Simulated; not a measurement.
**Single-point calculation of CH₇AlN₂**

The run: single-point calculation of CH₇AlN₂. Method and program: RKS PBE0-D4/def2-TZVPP.

The geometry is a transition state. The reaction was set up to form N2–H5 and to break Al1–N2 and N3–H5 (atoms counted from 1 in the order of the input); sticks are drawn by distance alone. The geometry comes from this level: PBE0-D4/def2-TZVP.

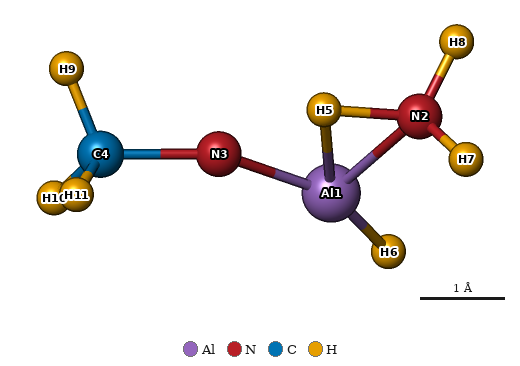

Figure 1. The structure as given in the input (ball-and-stick view, seen at a tilt; atoms are numbered from 1 in the order of the input). Sticks mark near contacts.

## Input
```yaml
crystal:
  periodic: [false, false, false]
  atoms:
    - {symbol: Al, position_ang: [-0.061449, -0.837053, 1.069608]}
    - {symbol: N, position_ang: [1.615546, -1.066344, 0.103052]}
    - {symbol: N, position_ang: [-0.407189, 0.337911, -0.110664]}
    - {symbol: C, position_ang: [-1.310403, 1.308703, -0.626455]}
    - {symbol: H, position_ang: [0.976313, -0.238836, -0.433828]}
    - {symbol: H, position_ang: [-0.395642, -1.686272, 2.356901]}
    - {symbol: H, position_ang: [2.494418, -0.731426, 0.476079]}
    - {symbol: H, position_ang: [1.793786, -1.883798, -0.465936]}
    - {symbol: H, position_ang: [-1.601705, 1.082821, -1.663112]}
    - {symbol: H, position_ang: [-2.244643, 1.402377, -0.055216]}
    - {symbol: H, position_ang: [-0.859232, 2.311916, -0.650327]}
basis:
  gaussian: {orbitals: def2-TZVPP}
hamiltonian: {xc: pbe0, dispersion: d4}
output: {orbitals: {seedname: orbitals}}
```

Run as:
```bash
dft run in.yaml --threads 4 --pin off --events-out ev --progress --plain --max-ram 9574MiB
```

## What the program printed
```
Functional definition: PBE0
  name "PBE0"
  cite "Adamo & Barone, J. Chem. Phys. 110, 6158 (1999) doi:10.1063/1.478522"
  cite "Perdew, Burke & Ernzerhof, Phys. Rev. Lett. 77, 3865 (1996) doi:10.1103/PhysRevLett.77.3865"
  parent pbe
  parameter a = 0.25
  parameter kappa = 0.804
  parameter beta = 0.06672455060314922
  exchange = (1 - a)*pbe_x(kappa = kappa, mu = beta*pi^2/3) + a*exact_x
  correlation = pbe_c(beta = beta)
1203 factors; their error is unknown
mean field evaluation 1: about -10705.7922 eV, gradient 8.6e1 eV
mean field evaluation 2: about -10612.5234 eV, gradient 1.8e2 eV
mean field evaluation 4: about -10720.6452 eV, gradient 1.9e1 eV
mean field evaluation 8: about -10721.3175 eV, gradient 1.7e-1 eV
mean field evaluation 16: about -10721.3256 eV, gradient 2.5e-4 eV
mean field -10721.32558844 eV, -394.0014481997 hartree, gradient 5.7e-5 eV, S^2 0.000000; 0 other end points of the search recorded, 0 dependent functions left out
reference -10721.32562560 eV, -394.0014495651 hartree; 20, 20 occupied and 213, 213 virtual orbitals, 1203 factors
Total energy: -10721.47640778 eV, -394.0069907082 hartree
```

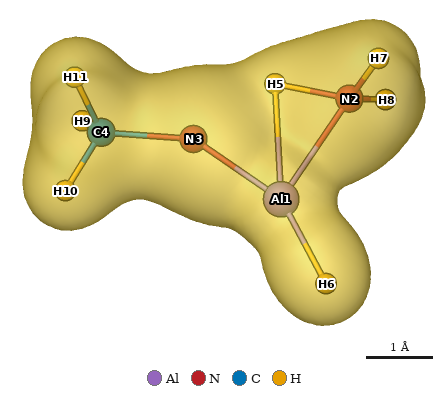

Figure 2. Isosurface of the electron density at 0.2 e/Å³ (yellow), seen at a tilt. At this value the surface is in one piece. On the grid the lowest density along these lines, outside the cores, is 1.9 e/Å³ (C–N, 1.42 Å), 0.82 e/Å³ (Al–N, 1.70 Å), 2.3 e/Å³ (N–H, 1.01 Å) and 0.48 e/Å³ (Al–N, 1.95 Å).

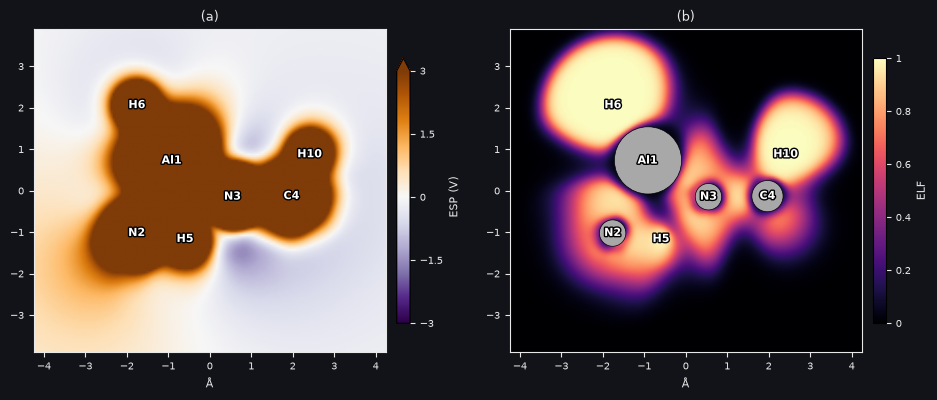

Figure 3. (a) molecular electrostatic potential; (b) ELF on the plane of atoms N3, Al1 and H6. Grey discs, where drawn, cover atomic cores. Atoms in the plane: Al, N, C and H. C–N (1.42 Å): the ELF peaks at about 0.90 between the atoms, as expected for localised, shared-pair bonding. Al–N (1.70 Å): the ELF peaks at about 0.85 in the valence shell of N, 0.6 Å from its nucleus, and is about 0.50 at the midpoint. Al–N (1.95 Å): the ELF peaks at about 0.90 in the valence shell of N, 0.7 Å from its nucleus, and is about 0.65 at the midpoint. Al–H (1.58 Å): the ELF climbs to about 1 towards the hydrogen.

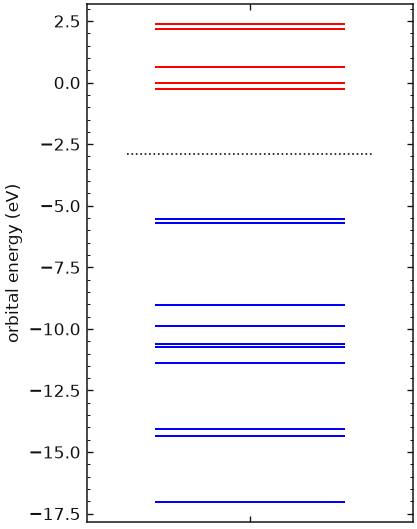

Figure 4. Orbital energies near the frontier; the dotted line parts filled from empty levels, and levels within 0.02 eV of each other stand side by side. Highest filled −5.52 eV, lowest empty −0.24 eV, 5.28 eV apart.

## Summary

- outcome: converged
- total energy: −10721.4764 eV
- mean-field energy: −10721.3256 eV
- dispersion energy: −0.1508 eV
- SCF solution under orbital rotations: stable
- HOMO: −5.52 eV
- LUMO: −0.24 eV
- hardware: 4 threads of Arm Neoverse V1, 23 GiB of memory available, shared host
- wall time: 2 s (CPU time 7.3 s)
- peak memory: 0.46 GiB
